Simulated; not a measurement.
**C₂H₁₀InP: single points with varied inputs**

How do the results and run time of C₂H₁₀InP respond when the settings are drawn wide?

Computed with an electronic-structure code, Gaussian basis. Level: the settings change from run to run.

### 1 The relaxed structure

An earlier PBE0-D4 in a triple-zeta def2 set relaxation fixed the geometry. In takes a core potential in def2 sets; no spin-orbit term is included.

SMILES `[CH3][InH-]([CH3])[PH3+]`, 14 atoms, charge 0, spin multiplicity 1.

Atoms are counted from 1 here; the program's logs count them from 0.

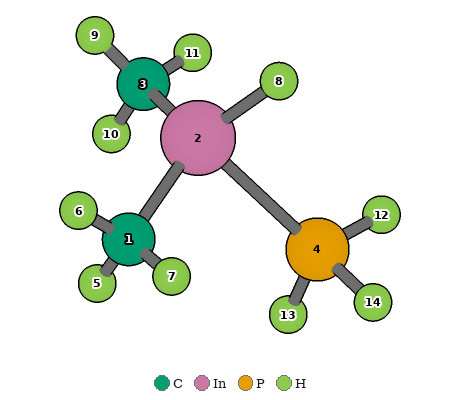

The structure; carbon teal, indium pink, phosphorus amber, hydrogen green; atoms are numbered from 1 in the order of the file.

### 2 wPBEh/def2-SVPD

This run has charge +1, multiplicity 2.

Input file in.yaml:

```yaml
crystal:
  periodic: [false, false, false]
  atoms:
    - {symbol: C, position_ang: [-1.015705, 1.677873, -0.983620]}
    - {symbol: In, position_ang: [-0.163319, 0.647439, 0.727436]}
    - {symbol: C, position_ang: [1.989765, 0.389275, 0.844280]}
    - {symbol: P, position_ang: [-0.725153, -1.978461, -0.200936]}
    - {symbol: H, position_ang: [-0.476608, 1.433768, -1.900982]}
    - {symbol: H, position_ang: [-0.944956, 2.757566, -0.830971]}
    - {symbol: H, position_ang: [-2.069992, 1.428417, -1.115634]}
    - {symbol: H, position_ang: [-1.122876, 0.454118, 2.168718]}
    - {symbol: H, position_ang: [2.445864, 1.304111, 1.230413]}
    - {symbol: H, position_ang: [2.418252, 0.191641, -0.140134]}
    - {symbol: H, position_ang: [2.258305, -0.426716, 1.517498]}
    - {symbol: H, position_ang: [-0.365213, -3.096551, 0.583072]}
    - {symbol: H, position_ang: [-0.181806, -2.444037, -1.419106]}
    - {symbol: H, position_ang: [-2.059457, -2.367642, -0.451237]}
basis:
  gaussian: {orbitals: def2-SVPD}
total_charge: 1
magnetization: {spin_polarized: true, initial_magnetization: 1}
hamiltonian: {xc: {name: wPBEh}}
```

Started as:

```console
dft run in.yaml --threads 4 --pin off --events-out ev --progress --plain --max-ram 11315MiB
```

Standard output:

```text
Functional definition: wPBEh
  name "wPBEh"
  cite "Heyd, Scuseria & Ernzerhof, J. Chem. Phys. 118, 8207 (2003) doi:10.1063/1.1564060"
  cite "Krukau, Vydrov, Izmaylov & Scuseria, J. Chem. Phys. 125, 224106 (2006) doi:10.1063/1.2404663"
  cite "Heyd & Scuseria, J. Chem. Phys. 120, 7274 (2004) doi:10.1063/1.1668634"
  cite "Ernzerhof & Perdew, J. Chem. Phys. 109, 3313 (1998) doi:10.1063/1.476928"
  cite "Perdew, Burke & Ernzerhof, Phys. Rev. Lett. 77, 3865 (1996) doi:10.1103/PhysRevLett.77.3865"
  parent pbe
  parameter a = 0.25
  parameter omega = 0.11/bohr
  exchange = wpbe_x - a*pbe_x_sr(omega) + a*exact_x_sr(omega)
  correlation = pbe_c
1638 factors; their error is unknown
236 factors; integrals over basis functions are off by at most 3.2e-7 eV
mean field evaluation 1: about -16660.7553 eV, gradient 5.9e1 eV
mean field evaluation 2: about -16629.9733 eV, gradient 8.3e1 eV
mean field evaluation 4: about -16678.3178 eV, gradient 1.4e1 eV
mean field evaluation 8: about -16680.0163 eV, gradient 3.0e-1 eV
mean field evaluation 16: about -16680.1539 eV, gradient 2.3e-3 eV
mean field evaluation 32: about -16680.0288 eV, gradient 7.8e-1 eV
mean field -16680.15393531 eV, -612.9843509083 hartree, gradient 1.1e-5 eV, S^2 0.769193; 4 other end points of the search recorded, 0 dependent functions left out
reference -16680.15400049 eV, -612.9843533034 hartree; 29, 28 occupied and 147, 148 virtual orbitals, 1638 factors
Total energy: -16680.15400049 eV, -612.9843533034 hartree
```

It took 33 s on 4 threads of Arm Neoverse N1, shared host; peak memory 0.77 GiB.

⟨S²⟩ 0.769.

### 3 RPBE/def2-mTZVPP

This run has D4 dispersion.

in.yaml: that of step 2 with these lines changed.

```diff
@@ -18,5 +18,4 @@
 basis:
-  gaussian: {orbitals: def2-SVPD}
-total_charge: 1
-magnetization: {spin_polarized: true, initial_magnetization: 1}
-hamiltonian: {xc: {name: wPBEh}}
+  gaussian: {orbitals: def2-mTZVPP}
+hamiltonian: {xc: {name: RPBE}, dispersion: d4}
+output: {forces: true}
```

The command is unchanged.

Standard output (excerpt; [...] marks lines left out):

```text
Functional definition: RPBE
  name "RPBE"
  cite "Hammer, Hansen & Nørskov, Phys. Rev. B 59, 7413 (1999) doi:10.1103/PhysRevB.59.7413"
  cite "Perdew, Burke & Ernzerhof, Phys. Rev. Lett. 77, 3865 (1996) doi:10.1103/PhysRevLett.77.3865"
[...]
1559 factors; their error is unknown
[...]
mean field -16701.04322285 eV, -613.7520180661 hartree, gradient 1.9e-5 eV, S^2 0.000000; 0 other end points of the search recorded, 0 dependent functions left out
[...]
reference -16701.04329292 eV, -613.7520206412 hartree; 29, 29 occupied and 122, 122 virtual orbitals, 1559 factors
Total energy: -16701.91142086 eV, -613.7839237544 hartree
Atom 0 at    -1.015705     1.677873    -0.983620 Å, force    -0.037808     0.016884    -0.095147 eV/Å
Atom 1 at    -0.163319     0.647439     0.727436 Å, force    -0.120753     0.004007     0.201651 eV/Å
[...]
Atom 4 at    -0.476608     1.433768    -1.900982 Å, force     0.126931    -0.052129    -0.244794 eV/Å
Atom 5 at    -0.944956     2.757566    -0.830971 Å, force     0.014469     0.289365     0.031312 eV/Å
Atom 6 at    -2.069992     1.428417    -1.115634 Å, force    -0.280031    -0.060589    -0.043723 eV/Å
Atom 7 at    -1.122876     0.454118     2.168718 Å, force    -0.117259    -0.034614     0.168381 eV/Å
Atom 8 at     2.445864     1.304111     1.230413 Å, force     0.131105     0.239431     0.101798 eV/Å
Atom 9 at     2.418252     0.191641    -0.140134 Å, force     0.126625    -0.052154    -0.245485 eV/Å
Atom 10 at     2.258305    -0.426716     1.517498 Å, force     0.081214    -0.215372     0.176025 eV/Å
Atom 11 at    -0.365213    -3.096551     0.583072 Å, force     0.064915    -0.241247     0.144169 eV/Å
Atom 12 at    -0.181806    -2.444037    -1.419106 Å, force     0.098967    -0.112253    -0.241222 eV/Å
Atom 13 at    -2.059457    -2.367642    -0.451237 Å, force    -0.263719    -0.099214    -0.056794 eV/Å
Dipole moment:    -0.087207    -0.597671    -0.278172 e Å
```

Run time: 2.7 s. Hardware: 4 threads of Arm Neoverse N1, shared host.

Largest force 0.385 eV/Å, dipole 3.19 D.

### 4 RPA/def2-TZVPD

Set apart from the defaults: atoms shaken by 0.08 Å.

Input file in.yaml:

```yaml
crystal:
  periodic: [false, false, false]
  atoms:
    - {symbol: C, position_ang: [-0.973779, 1.671636, -1.075559]}
    - {symbol: In, position_ang: [-0.071534, 0.693892, 0.756302]}
    - {symbol: C, position_ang: [2.069020, 0.323161, 0.728467]}
    - {symbol: P, position_ang: [-0.743854, -1.870163, -0.297626]}
    - {symbol: H, position_ang: [-0.551268, 1.393183, -1.968132]}
    - {symbol: H, position_ang: [-0.901744, 2.823641, -0.896314]}
    - {symbol: H, position_ang: [-2.131634, 1.478113, -1.211852]}
    - {symbol: H, position_ang: [-1.181317, 0.531743, 2.220555]}
    - {symbol: H, position_ang: [2.384289, 1.191909, 1.113366]}
    - {symbol: H, position_ang: [2.442818, 0.181173, -0.102710]}
    - {symbol: H, position_ang: [2.333953, -0.485106, 1.498465]}
    - {symbol: H, position_ang: [-0.303717, -3.165429, 0.580616]}
    - {symbol: H, position_ang: [-0.401923, -2.404138, -1.360520]}
    - {symbol: H, position_ang: [-2.000856, -2.396883, -0.530537]}
basis:
  gaussian: {orbitals: def2-TZVPD}
hamiltonian: {xc: {name: HF}}
correlation: {method: rpa}
```

Launched as before.

Standard output:

```text
Functional definition: HF
  name "HF"
  cite "Fock, Z. Phys. 61, 126 (1930) doi:10.1007/BF01340294"
  parent pbe
  exchange = exact_x
  correlation = 0
1997 factors; integrals over basis functions are off by at most 1.2e-3 eV
mean field evaluation 1: about -16632.7050 eV, gradient 4.2e1 eV
mean field evaluation 2: about -16632.7227 eV, gradient 4.2e1 eV
mean field evaluation 4: about -16637.6036 eV, gradient 3.8e0 eV
mean field evaluation 8: about -16637.6827 eV, gradient 2.6e-1 eV
mean field -16637.68314052 eV, -611.4235779873 hartree, gradient 1.2e-6 eV, S^2 0.000000; 0 other end points of the search recorded, 0 dependent functions left out
11 core orbitals not correlated: weight in the atoms' cores, before any rotation towards them, 1.000 or more for the frozen orbitals, at most 0.000 for the correlated occupied ones
reference -16637.68314052 eV, -611.4235779873 hartree; 18, 18 occupied and 234, 234 virtual orbitals, 1997 factors
Total energy: -16664.14969585 eV, -612.3962059561 hartree
```

Run time: 14 s. Hardware: 4 threads of Arm Neoverse N1, shared host; peak memory 0.89 GiB.

### 5 r2SCANh/def2-TZVPP

Input file in.yaml:

```yaml
crystal:
  periodic: [false, false, false]
  atoms:
    - {symbol: C, position_ang: [-1.015705, 1.677873, -0.983620]}
    - {symbol: In, position_ang: [-0.163319, 0.647439, 0.727436]}
    - {symbol: C, position_ang: [1.989765, 0.389275, 0.844280]}
    - {symbol: P, position_ang: [-0.725153, -1.978461, -0.200936]}
    - {symbol: H, position_ang: [-0.476608, 1.433768, -1.900982]}
    - {symbol: H, position_ang: [-0.944956, 2.757566, -0.830971]}
    - {symbol: H, position_ang: [-2.069992, 1.428417, -1.115634]}
    - {symbol: H, position_ang: [-1.122876, 0.454118, 2.168718]}
    - {symbol: H, position_ang: [2.445864, 1.304111, 1.230413]}
    - {symbol: H, position_ang: [2.418252, 0.191641, -0.140134]}
    - {symbol: H, position_ang: [2.258305, -0.426716, 1.517498]}
    - {symbol: H, position_ang: [-0.365213, -3.096551, 0.583072]}
    - {symbol: H, position_ang: [-0.181806, -2.444037, -1.419106]}
    - {symbol: H, position_ang: [-2.059457, -2.367642, -0.451237]}
basis:
  gaussian: {orbitals: def2-TZVPP}
hamiltonian: {xc: {name: r2SCANh}}
```

Same command.

Standard output (excerpt; [...] marks lines left out):

```text
Functional definition: r2SCANh
  name "r2SCANh"
  cite "Bursch, Neugebauer, Ehlert & Grimme, J. Chem. Phys. 156, 134105 (2022) doi:10.1063/5.0086040"
  cite "Furness, Kaplan, Ning, Perdew & Sun, J. Phys. Chem. Lett. 11, 8208 (2020) doi:10.1021/acs.jpclett.0c02405"
  cite "Furness, Kaplan, Ning, Perdew & Sun, J. Phys. Chem. Lett. 11, 9248 (2020) doi:10.1021/acs.jpclett.0c03077"
  parent r2scan
[...]
1625 factors; their error is unknown
[...]
mean field -16699.57756294 eV, -613.6981560576 hartree, gradient 9.8e-6 eV, S^2 0.000000; 0 other end points of the search recorded, 0 dependent functions left out
reference -16699.57757908 eV, -613.6981566510 hartree; 29, 29 occupied and 265, 265 virtual orbitals, 1625 factors
Total energy: -16699.57757908 eV, -613.6981566510 hartree
```

Wall time 11 s (4 threads of Arm Neoverse N1, shared host); peak memory 0.68 GiB.

### 6 revPBE/STO-3G

Options: D3(BJ) with three-body dispersion, high accuracy, the search for lower states set to light.

in.yaml: that of step 5 with these lines changed.

```diff
@@ -18,3 +18,6 @@
 basis:
-  gaussian: {orbitals: def2-TZVPP}
-hamiltonian: {xc: {name: r2SCANh}}
+  gaussian: {orbitals: STO-3G}
+hamiltonian: {xc: {name: revPBE}, dispersion: d3bjatm}
+accuracy: high
+scf: {lower_state_search: light}
+output: {forces: true}
```

The command is unchanged.

Standard output (excerpt; [...] marks lines left out):

```text
Functional definition: revPBE
  name "revPBE"
  cite "Zhang & Yang, Phys. Rev. Lett. 80, 890 (1998) doi:10.1103/PhysRevLett.80.890"
  cite "Perdew, Burke & Ernzerhof, Phys. Rev. Lett. 77, 3865 (1996) doi:10.1103/PhysRevLett.77.3865"
[...]
1152 factors; integrals over basis functions are off by at most 4.1e-9 eV
[...]
mean field -166076.90465930 eV, -6103.2136752600 hartree, gradient 4.1e-8 eV, S^2 0.000000; 0 other end points of the search recorded, 0 dependent functions left out
[...]
reference -166076.90466318 eV, -6103.2136754029 hartree; 43, 43 occupied and 13, 13 virtual orbitals, 1152 factors
Total energy: -166077.55630432 eV, -6103.2376227728 hartree
Atom 0 at    -1.015705     1.677873    -0.983620 Å, force     0.961599    -1.084028     1.814565 eV/Å
Atom 1 at    -0.163319     0.647439     0.727436 Å, force    -0.461843    -0.310634     0.540218 eV/Å
[...]
Atom 4 at    -0.476608     1.433768    -1.900982 Å, force     0.108868    -0.013253    -0.541521 eV/Å
Atom 5 at    -0.944956     2.757566    -0.830971 Å, force    -0.039020     0.488183    -0.085838 eV/Å
Atom 6 at    -2.069992     1.428417    -1.115634 Å, force    -0.502652    -0.037097    -0.227747 eV/Å
Atom 7 at    -1.122876     0.454118     2.168718 Å, force     1.039633     0.192450    -1.573517 eV/Å
Atom 8 at     2.445864     1.304111     1.230413 Å, force     0.347914     0.322385     0.148902 eV/Å
Atom 9 at     2.418252     0.191641    -0.140134 Å, force     0.385632    -0.132193    -0.373806 eV/Å
Atom 10 at     2.258305    -0.426716     1.517498 Å, force     0.302245    -0.381993     0.261897 eV/Å
Atom 11 at    -0.365213    -3.096551     0.583072 Å, force    -0.021468    -0.118777    -0.027817 eV/Å
Atom 12 at    -0.181806    -2.444037    -1.419106 Å, force    -0.020914    -0.106167    -0.040474 eV/Å
Atom 13 at    -2.059457    -2.367642    -0.451237 Å, force    -0.036392    -0.111561    -0.037466 eV/Å
Dipole moment:    -0.213835    -0.888887    -0.275356 e Å
```

Wall time 4.4 s (4 threads of Arm Neoverse N1, shared host).

Largest force 2.323 eV/Å, dipole 4.59 D.

(Part 1 of 2 ends here.)
